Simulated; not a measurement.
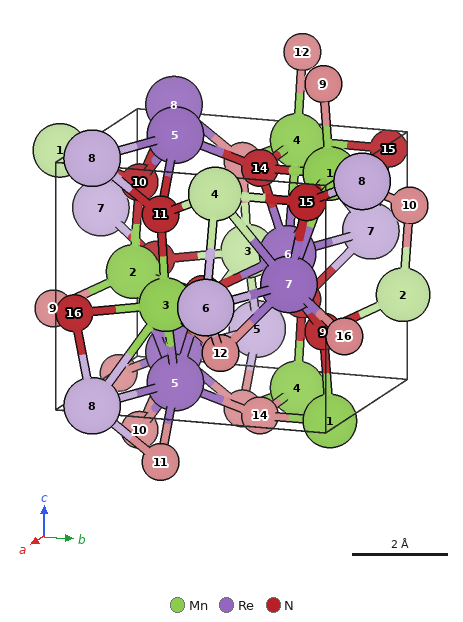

The input geometry (ball-and-stick view of the cell of the calculation, seen slightly off an axis; neighbours outside the cell are drawn fainter; atoms are numbered from 1 in the order of the input).

## Run report: MnReN2, field-gradient calculation (part 1 of 3)

- system: MnReN2 (Pna2₁, 16 atoms in the cell)
- method: DFT, PBE, plane-wave PAW, default files, scalar-relativistic, spin-polarised

The structure derives from a Materials Project entry. Figures and captions count atoms from 1; the log counts them from 0 in places.

## Input
```yaml
crystal:
  lattice:
    - [5.08805, 0.0, 0.0]
    - [0.0, 6.072429, 0.0]
    - [0.0, 0.0, 5.388413]
  atoms:
    - { symbol: Mn, position: [0.572637, 0.886402, 0.945454], spin: 5.0 }
    - { symbol: Mn, position: [0.427363, 0.113598, 0.445454], spin: 5.0 }
    - { symbol: Mn, position: [0.927363, 0.386402, 0.445454], spin: 5.0 }
    - { symbol: Mn, position: [0.072637, 0.613598, 0.945454], spin: 5.0 }
    - { symbol: Re, position: [0.619375, 0.328352, 0.058643], spin: 2.0 }
    - { symbol: Re, position: [0.380625, 0.671648, 0.558643], spin: 2.0 }
    - { symbol: Re, position: [0.880625, 0.828352, 0.558643], spin: 2.0 }
    - { symbol: Re, position: [0.119375, 0.171648, 0.058643], spin: 2.0 }
    - { symbol: "N", position: [0.58013, 0.864733, 0.306357] }
    - { symbol: "N", position: [0.41987, 0.135267, 0.806357] }
    - { symbol: "N", position: [0.91987, 0.364733, 0.806357] }
    - { symbol: "N", position: [0.08013, 0.635267, 0.306357] }
    - { symbol: "N", position: [0.559013, 0.412667, 0.411548] }
    - { symbol: "N", position: [0.440987, 0.587333, 0.911548] }
    - { symbol: "N", position: [0.940987, 0.912667, 0.911548] }
    - { symbol: "N", position: [0.059013, 0.087333, 0.411548] }
magnetization:
  spin_polarized: true
kpoints:
  mp_grid: { grid: [6, 5, 5] }
scf:
  occupations: { method: fermi_dirac, width: 0.02 }
hamiltonian:
  xc: pbe
  pseudopotentials: { kind: paw }
output:
  forces: true
  stress: true
  populations: true
  efg:
    quadrupole_moments_barn: { Mn: 0.33, Re: 2.18, "N": 0.02044 }
    contact_densities: true
```

Run as:
```bash
dft run input.yaml --threads 1 --pin off --max-ram 3072MiB --backend cpu --events-out ev --progress --plain --runs-dir out
```

## Log
```
Re: output.efg is read without spin–orbit coupling, which moves field gradients at and beside such atoms by some per cent and up to a factor of two; PAW files take it under magnetization.noncollinear and magnetization.spin_orbit
Engine: dft, x86_64-unknown-linux-gnu
Pseudopotentials: kind: paw
Pseudopotential: Mn, paw, valence charge 15, recommended cutoff 420 eV (normal), Mn.paw
Pseudopotential: Re, paw, valence charge 15, recommended cutoff 420 eV (normal), Re.paw
Pseudopotential: N, paw, valence charge 5, recommended cutoff 420 eV (normal), N.paw
Functional definition: PBE
  parameter kappa = 0.804
  parameter beta = 0.06672455060314922
  exchange = pbe_x(kappa = kappa, mu = beta*pi^2/3)
  correlation = pbe_c(beta = beta)
Crystal: 16 atoms, lattice volume = 166.485 Å³
Basis set: ecut = 420 eV, 3243 PW (Γ), exchange–correlation on 72×90×80 points (8 copies of the dense FFT grid, shifted against one another)
Bands: 113, of which v1, the nominal top of the filled ones, is band 80 counted from 1 (79 counted from 0)
Symmetry: 4 space group operations
Space group: Pna21 (ITA 33), of the structure as read, at distance tolerance 5.5e-5 Å
Magnetic group: BNS 33.144 (UNI 242), of the structure as read, at distance tolerance 5.5e-5 Å
k-points: 36 of 150 (time reversal used)
Non-local potential: Mn, projectors of the file, l = 0: 3, l = 1: 2, l = 2: 3, l = 3: 1
Non-local potential: Re, projectors of the file, l = 0: 3, l = 1: 2, l = 2: 2, l = 3: 1
Non-local potential: N, projectors of the file, l = 0: 2, l = 1: 2, l = 2: 1
PAW form: soft (Blöchl's): semilocal exchange-correlation on the pseudo side does not see the compensation charge
PAW one-centre angular grid: Mn, 590 points (default); XC on 64 Gauss nodes
PAW one-centre angular grid: Re, 590 points (default); XC on 64 Gauss nodes
PAW one-centre angular grid: N, 110 points (default); XC on 64 Gauss nodes
Initial density: superposition of atomic densities (chi_scale 0.1, normalization cell, long waves kept (reshape's long-wave potential 0.01 eV rms))
Starting moments: Σ|m| = 28 μB on 8 of 16 sites
Initial wavefunctions: pseudopotential atomic-orbital guess
Functional: x = pbe(κ = 0.804, μ = 0.2195149727645171), c = pbe(β = 0.06672455060314922)
SCF iter   1: F=—  HF=-62143.810535 eV  |F-HF|=—  |Δ(HF+E_count)|=         —  Δρ=1.63e-1 (↑1.61e-1 ↓1.63e-1)  dr2=1.25e1  dr2_m=3.80e1  M=7.489 μB ∫|m|=9.120 μB  β_m=0.30  ethr=3.10e-3  ⟨swp⟩=6.0  Hψ=26319  notcnv=0  defer=335
Mixer restart at iter 1: flushing history
preconditioner: auto → Kerker (q_TF=auto, 2.710 Å⁻¹)  [metal: Δε(μ)=0.007 eV  Ē_g=10.267 eV  σ=0.020 eV  W_gap=0.08  n_scr=60 (ndim 8)  ℏωp=28.2 eV  f_vac=0.000  D(μ)=12.78/eV (n_scr^D=146)]
spin=Collinear: Kerker preconditioning applied to the charge; magnetization (m = ρ↑ − ρ↓) channel mixes plain (no charge-response kernel on spin).
SCF iter   2: F=—  HF=-62140.517947 eV  |F-HF|=—  |Δ(HF+E_count)|=    3.29e0  Δρ=1.32e-1 (↑1.18e-1 ↓1.32e-1)  dr2=7.61e0  dr2_m=2.27e1  M=6.499 μB ∫|m|=8.371 μB  β_m=0.65  ethr=3.10e-3  ⟨swp⟩=2.0  Hψ=10407  notcnv=0  defer=1252
SCF iter   3: F=—  HF=-62140.616997 eV  |F-HF|=—  |Δ(HF+E_count)|=   9.90e-2  Δρ=5.49e-2 (↑5.49e-2 ↓2.67e-2)  dr2=1.39e0  dr2_m=2.26e0  M=1.906 μB ∫|m|=4.509 μB  β_m=0.69  ethr=3.10e-3  ⟨swp⟩=3.0  Hψ=15392  notcnv=0  defer=1252
SCF iter   4: F=—  HF=-62140.153556 eV  |F-HF|=—  |Δ(HF+E_count)|=   4.63e-1  Δρ=1.17e-2 (↑8.86e-3 ↓1.17e-2)  dr2=3.22e-1  dr2_m=9.38e-2  M=1.293 μB ∫|m|=3.528 μB  β_m=0.71  ethr=8.68e-4  ⟨swp⟩=3.0  Hψ=16641  notcnv=0  defer=1257
SCF iter   5: F=—  HF=-62140.141848 eV  |F-HF|=—  |Δ(HF+E_count)|=   1.17e-2  Δρ=1.53e-2 (↑1.53e-2 ↓5.60e-3)  dr2=5.81e-1  dr2_m=5.74e-2  M=0.982 μB ∫|m|=2.698 μB  β_m=0.83  ethr=2.02e-4  ⟨swp⟩=2.7  Hψ=14643  notcnv=0  defer=1257
SCF iter   6: F=—  HF=-62140.298054 eV  |F-HF|=—  |Δ(HF+E_count)|=   1.56e-1  Δρ=1.25e-2 (↑1.25e-2 ↓2.26e-3)  dr2=2.56e-1  dr2_m=6.15e-2  M=0.942 μB ∫|m|=2.382 μB  β_m=0.91  ethr=2.02e-4  ⟨swp⟩=2.1  Hψ=10363  notcnv=0  defer=1257
SCF iter   7: F=—  HF=-62140.278020 eV  |F-HF|=—  |Δ(HF+E_count)|=   2.00e-2  Δρ=3.73e-3 (↑1.87e-3 ↓3.73e-3)  dr2=8.31e-3  dr2_m=1.14e-2  M=0.777 μB ∫|m|=1.871 μB  β_m=0.96  ethr=1.60e-4  ⟨swp⟩=2.5  Hψ=12661  notcnv=0  defer=1262
SCF iter   8: F=—  HF=-62140.282816 eV  |F-HF|=—  |Δ(HF+E_count)|=   4.80e-3  Δρ=1.94e-3 (↑1.04e-3 ↓1.94e-3)  dr2=3.32e-3  dr2_m=3.07e-3  M=0.677 μB ∫|m|=1.570 μB  β_m=0.98  ethr=5.19e-6  ⟨swp⟩=2.2  Hψ=12800  notcnv=0  defer=1262
SCF iter   9: F=—  HF=-62140.283406 eV  |F-HF|=—  |Δ(HF+E_count)|=   5.90e-4  Δρ=1.26e-3 (↑1.26e-3 ↓6.57e-4)  dr2=3.64e-3  dr2_m=8.09e-4  M=0.578 μB ∫|m|=1.302 μB  β_m=0.95  ethr=2.07e-6  ⟨swp⟩=2.0  Hψ=13720  notcnv=0  defer=1262
SCF iter  10: F=—  HF=-62140.283509 eV  |F-HF|=—  |Δ(HF+E_count)|=   1.03e-4  Δρ=9.46e-4 (↑9.46e-4 ↓3.32e-4)  dr2=1.34e-3  dr2_m=5.23e-4  M=0.505 μB ∫|m|=1.127 μB  β_m=0.97  ethr=2.07e-6  ⟨swp⟩=2.3  Hψ=11804  notcnv=0  defer=1262
SCF iter  11: F=—  HF=-62140.283977 eV  |F-HF|=—  |Δ(HF+E_count)|=   4.68e-4  Δρ=4.58e-4 (↑4.58e-4 ↓4.50e-4)  dr2=1.06e-4  dr2_m=2.90e-4  M=0.353 μB ∫|m|=0.787 μB  β_m=0.99  ethr=8.39e-7  ⟨swp⟩=2.0  Hψ=14169  notcnv=0  defer=1262
SCF iter  12: F=—  HF=-62140.284202 eV  |F-HF|=—  |Δ(HF+E_count)|=   2.25e-4  Δρ=2.81e-4 (↑1.37e-4 ↓2.81e-4)  dr2=1.85e-4  dr2_m=2.79e-5  M=0.206 μB ∫|m|=0.432 μB  β_m=0.99  ethr=6.65e-8  ⟨swp⟩=3.0  Hψ=17005  notcnv=0  defer=1262
SCF iter  13: F=—  HF=-62140.284208 eV  |F-HF|=—  |Δ(HF+E_count)|=   6.29e-6  Δρ=8.83e-5 (↑7.01e-5 ↓8.83e-5)  dr2=3.67e-5  dr2_m=9.44e-7  M=0.224 μB ∫|m|=0.482 μB  β_m=0.99  ethr=6.65e-8  ⟨swp⟩=2.0  Hψ=13740  notcnv=0  defer=1262
SCF iter  14: F=—  HF=-62140.284059 eV  |F-HF|=—  |Δ(HF+E_count)|=   1.50e-4  Δρ=4.17e-5 (↑4.17e-5 ↓1.90e-5)  dr2=5.02e-6  dr2_m=4.22e-7  M=0.211 μB ∫|m|=0.451 μB  β_m=1.00  ethr=2.30e-8  ⟨swp⟩=2.0  Hψ=13478  notcnv=0  defer=1262
SCF iter  15: F=—  HF=-62140.284058 eV  |F-HF|=—  |Δ(HF+E_count)|=   3.05e-7  Δρ=2.22e-5 (↑1.58e-5 ↓2.22e-5)  dr2=2.88e-7  dr2_m=4.75e-7  M=0.217 μB ∫|m|=0.468 μB  β_m=0.98  ethr=3.13e-9  ⟨swp⟩=2.0  Hψ=13474  notcnv=0  defer=1262
SCF iter  16: F=—  HF=-62140.284059 eV  |F-HF|=—  |Δ(HF+E_count)|=   2.09e-7  Δρ=5.06e-6 (↑5.06e-6 ↓3.41e-6)  dr2=1.16e-7  dr2_m=1.85e-9  M=0.213 μB ∫|m|=0.457 μB  β_m=0.93  ethr=1.80e-10  ⟨swp⟩=2.0  Hψ=13648  notcnv=0  defer=1262
SCF iter  17: F=—  HF=-62140.284059 eV  |F-HF|=—  |Δ(HF+E_count)|=   1.02e-8  Δρ=1.23e-6 (↑7.84e-7 ↓1.23e-6)  dr2=6.44e-9  dr2_m=2.72e-10  M=0.213 μB ∫|m|=0.458 μB  β_m=0.96  ethr=7.26e-11  ⟨swp⟩=2.4  Hψ=10971  notcnv=0  defer=1262
SCF iter  18: F=-62140.284059 eV  HF=-62140.284059 eV  |F-HF|=2.76e-9  |Δ(HF+E_count)|=  4.22e-10  Δρ=7.01e-7 (↑7.01e-7 ↓5.65e-7)  dr2=3.22e-9  dr2_m=1.80e-11  M=0.213 μB ∫|m|=0.458 μB  ethr=4.02e-12  ⟨swp⟩=9.2  Hψ=34259  notcnv=0
SCF 1 converged in 18 iterations: F = -62140.284059 eV  dr2 = 3.22e-9
  greatest PAW one-centre occupation: 1.000 electrons in one spin orbital (limit 2), on the Mn atom at site 2 (counted from 0), in its partial waves of l = 0
Symmetry: 2 space group operations
k-points: 52 of 150 (time reversal used)
Initial density: read from a saved state, or passed on in memory by an earlier SCF of this step, an earlier step, the calling program or the single point that the run made first
Starting moments: Σ|m| = 28 μB on 8 of 16 sites; this step starts from the density that it was given
Initial wavefunctions: those read from a saved state, or passed on in memory by an earlier step or the calling program
iter 1 solved again at ethr=2.01e-12 eV; its pass at ethr=6.25e-7 eV (dr2=3.22e-9 eV) is discarded
SCF iter   1: F=—  HF=-62140.284059 eV  |F-HF|=—  |Δ(HF+E_count)|=         —  Δρ=7.01e-7 (↑7.01e-7 ↓5.64e-7)  dr2=3.22e-9  dr2_m=1.80e-11  M=0.213 μB ∫|m|=0.458 μB  ethr=2.01e-12  ⟨swp⟩=1.0  Hψ=45179  notcnv=0
preconditioner: auto → Kerker (q_TF=auto, 2.710 Å⁻¹)  [metal: Δε(μ)=0.013 eV  Ē_g=9.953 eV  σ=0.020 eV  W_gap=0.16  n_scr=60 (ndim 8)  ℏωp=28.2 eV  f_vac=0.000  D(μ)=6.27/eV (n_scr^D=44)]
spin=Collinear: Kerker preconditioning applied to the charge; magnetization (m = ρ↑ − ρ↓) channel mixes plain (no charge-response kernel on spin).
SCF iter   2: F=—  HF=-62140.284059 eV  |F-HF|=—  |Δ(HF+E_count)|=   3.82e-8  Δρ=9.17e-6 (↑8.82e-6 ↓9.17e-6)  dr2=6.98e-7  dr2_m=6.56e-11  M=0.213 μB ∫|m|=0.458 μB  β_m=0.30  ethr=2.01e-12  ⟨swp⟩=4.0  Hψ=27109  notcnv=0
SCF iter   3: F=—  HF=-62140.284059 eV  |F-HF|=—  |Δ(HF+E_count)|=   7.44e-9  Δρ=1.04e-5 (↑1.04e-5 ↓1.04e-5)  dr2=7.92e-7  dr2_m=5.61e-12  M=0.213 μB ∫|m|=0.458 μB  β_m=0.22  ethr=2.01e-12  ⟨swp⟩=3.0  Hψ=22376  notcnv=0
SCF iter   4: F=-62140.284059 eV  HF=-62140.284059 eV  |F-HF|=2.11e-9  |Δ(HF+E_count)|=   4.54e-8  Δρ=4.61e-7 (↑4.61e-7 ↓4.21e-7)  dr2=2.38e-9  dr2_m=1.75e-11  M=0.213 μB ∫|m|=0.458 μB  ethr=2.01e-12  ⟨swp⟩=1.0  Hψ=30170  notcnv=0
SCF 2 converged in 4 iterations: F = -62140.284059 eV  dr2 = 2.38e-9
[... from here on the iterations of each SCF are left out, up to the last one ...]
k-points: 48 of 150 (time reversal used)
spin=Collinear: Kerker preconditioning applied to the charge; magnetization (m = ρ↑ − ρ↓) channel mixes plain (no charge-response kernel on spin).
SCF 3 converged in 4 iterations: F = -62140.284059 eV  dr2 = 2.38e-9
Starting moments: Σ|m| = 40 μB on 8 of 16 sites
preconditioner: auto → Kerker (q_TF=auto, 2.710 Å⁻¹)  [metal: Δε(μ)=0.007 eV  Ē_g=10.613 eV  σ=0.020 eV  W_gap=0.09  n_scr=60 (ndim 8)  ℏωp=28.2 eV  f_vac=0.000  D(μ)=8.21/eV (n_scr^D=80)]
spin=Collinear: Kerker preconditioning applied to the charge; magnetization (m = ρ↑ − ρ↓) channel mixes plain (no charge-response kernel on spin).
spin-set hold released at iteration 8 (site moments contracting): the magnetisation degrees of freedom join the quasi-Newton model from the next iteration; the mixer history was flushed
SCF 4 converged in 31 iterations: F = -62140.284059 eV  dr2 = 5.60e-10
```

The run behind this (16 atoms in its input) took 37 min (wall time) on one thread of Intel Xeon Platinum 8175M (Skylake/Cascade Lake), with a peak memory of 1.9 GiB. The host was shared, so the time is rough. The program was a development build.
